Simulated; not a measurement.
# BeSe (F-43m): birefringence under uniaxial strain

Cubic BeSe (F-43m) is strained along the cube axis z = [001] with x and y held fixed, and the static electronic response is computed along x and z.

Cell: a, b, c = 3.585, 3.585, 3.585 Å (primitive vectors), 2 atoms.

Method: PBE, independent particles, k-mesh 8×8×8 with interpolation inside its cells, Gaussian parameter 0.1 eV.

Launch of the response step: `dft run input.yaml --threads 4 --pin off --max-ram 8192MiB --backend cpu --events-out ev --progress --plain --runs-dir out`. The series took 1.9 min in all, on 4 threads of AMD EPYC (Zen 3), on a shared host.

```
strain along z (%)  ε∞ along x  ε∞ along z  ε_z − ε_x
              -2.0           ?           ?          ?
              -1.0      6.5562      6.5028    -0.0534
              +0.0      6.5227      6.5227    +0.0000
              +1.0      6.4916      6.5447    +0.0531
              +2.0      6.4626      6.5688    +0.1061
              +3.0      6.4359      6.5949    +0.1590
```

To first order the splitting is linear in the strain, ε_z − ε_x = −ε² (p₁₁ − p₁₂) · strain.

Working, on the rows shown:

| x = strain | y = ε_z − ε_x |
| --- | --- |
| -0.01 | -0.0534 |
| 0 | 0 |
| 0.01 | 0.0531 |
| 0.02 | 0.1061 |
| 0.03 | 0.159 |

Means: x̄ = 0.01, ȳ = 0.05296. Σ(x − x̄)(y − ȳ) = 0.005309, Σ(x − x̄)² = 0.001. Slope = 0.005309 / 0.001 = 5.309; intercept = ȳ − slope · x̄ = -0.00013. The line misses the rows shown by at most 0.00018.

**Question.** What does the fit predict for the withheld row, and how well does it do?

**Answer.** At x = -0.02 the line gives y = -0.10631. The run gave -0.1070, so the extrapolation is off by 0.00069, 0.3 % of the range in the table.

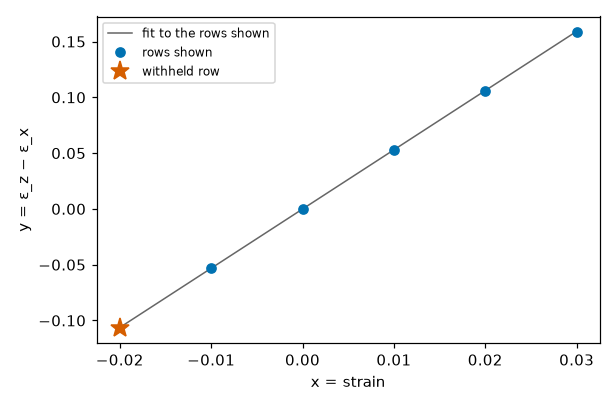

Between the rows on either side of x = 0 the slope is (0.0531 − -0.0534) / (0.01 − (-0.01)) = 5.325. So p₁₁ − p₁₂ = −5.32 / 6.52² = -0.125, and 1 % of strain gives n_z − n_x = +0.0104. These are long-wavelength values at fixed fractional positions; over small gaps they hang strongly on the gap. The cell comes from an older database entry, whose edges can be off by a per cent or so. Excitons are left out and so are local fields; PBE gaps are as a rule too small. Spin-orbit coupling is left out.

[Logs are printed without paths, hosts, clocks, repeated set-up lines and the standing remarks that a program may print on its own settings, such as how far it seeks lower states.]
